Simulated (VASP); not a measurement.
# Density of states of Pb₂Au

Pb₂Au (space group Ibam, No. 72), with a = 7.421 Å, b = 7.432 Å and c = 5.715 Å. Computed with PBEsol in VASP (6 × 6 × 6 k-points). The cell is a computed one from the Materials Project. Zero is the Fermi level.

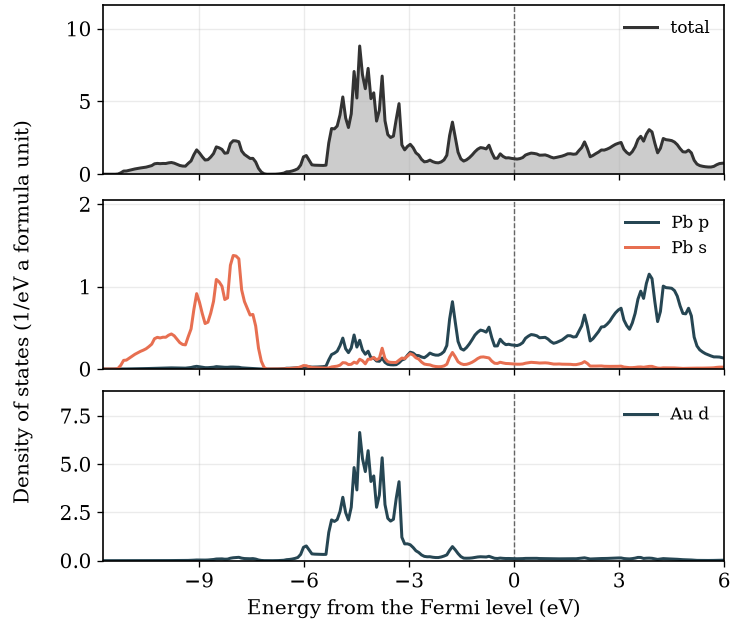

At the Fermi level there are 1.1 states per eV and formula unit. The filled states reach without a break from zero down to about −6.7 eV and hold 15 electrons a formula unit; taken together they are mostly Au d (about 55 %). Of the uppermost eV alone Au d makes up only about 10 %. The next group, from −11.2 to −7.1 eV, holds 4 electrons: mostly Pb s (about 55 %). The run's other 20 electrons a formula unit lie deeper. The curves by orbital and the shares of the total count only what lies inside spheres round the atoms; the rest lies between them. No spin–orbit coupling is included, which for Pb and Au changes the states noticeably. The structure is taken as given: this run doesn't tell whether it is the form that the compound takes at room conditions.

The run (VASP, SCF and DOS, PBEsol, Pb2Au, 6 atoms, k-mesh 6×6×6, cutoff 400 eV) took 96 s on 4 MPI ranks of AMD EPYC 7R43 (Zen 3), shared host.
